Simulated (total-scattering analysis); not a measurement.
# Pair distribution function of disordered 80SiO₂–6K₂O–14Na₂O (mol %)

600 atoms of disordered 80SiO₂–6K₂O–14Na₂O (mol %) at 2200 K were simulated by classical molecular dynamics, Morse and Coulomb pair potential with partial charges (Pedone, Malavasi, Menziani, Cormack and Segre, J. Phys. Chem. B 110, 11780 (2006)). The density is 1.94 g/cm³. All curves are averages over 8.0 ps. How it was made: 600 atoms placed at random at 2.29 g/cm³, melted at 4000 K for 8 ps, cooled at 150 K/ps.

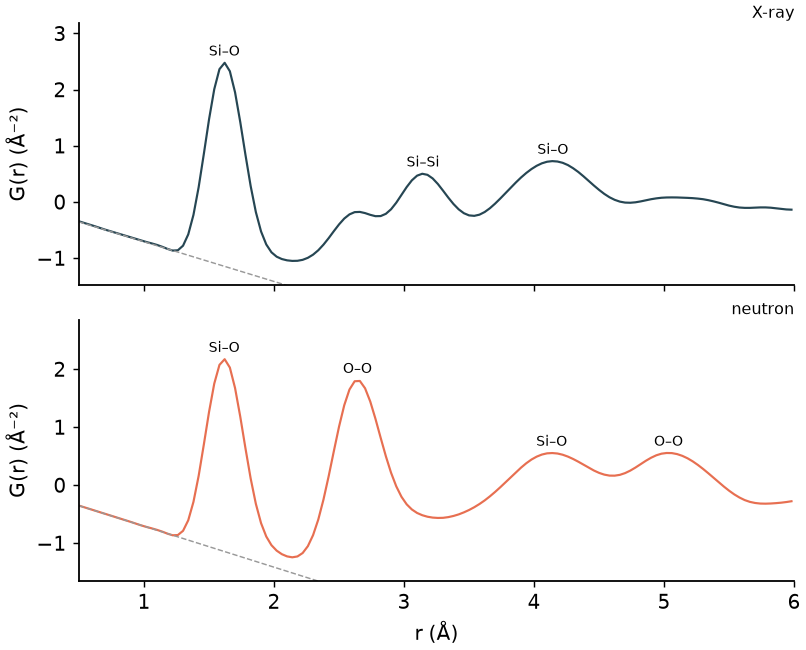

In the X-ray curve the peak at 1.62 Å comes mainly from Si–O pairs, that at 3.15 Å from Si–Si pairs and that at 4.14 Å from Si–O pairs. In the neutron curve the peak at 1.62 Å comes mainly from Si–O pairs, that at 2.64 Å from O–O pairs, that at 4.14 Å from Si–O pairs and that at 5.03 Å from O–O pairs. X-rays bring out Si–Si (13 % of their weight at Q = 0, 5 % for neutrons), neutrons O–O (47 % against 22 %). The dashed line is −4πρ₀r, with 0.0563 atoms per Å³; G(r) runs along it at small r, where there are no pairs. The curves include the broadening of a measurement up to Q = 22 Å⁻¹ with a Lorch window.

Measured cost: 1.8 min on 1 thread of Arm Neoverse V1, shared host (LAMMPS, dynamics of 30466 steps in all, K24Na58Si159O359, 600 atoms).
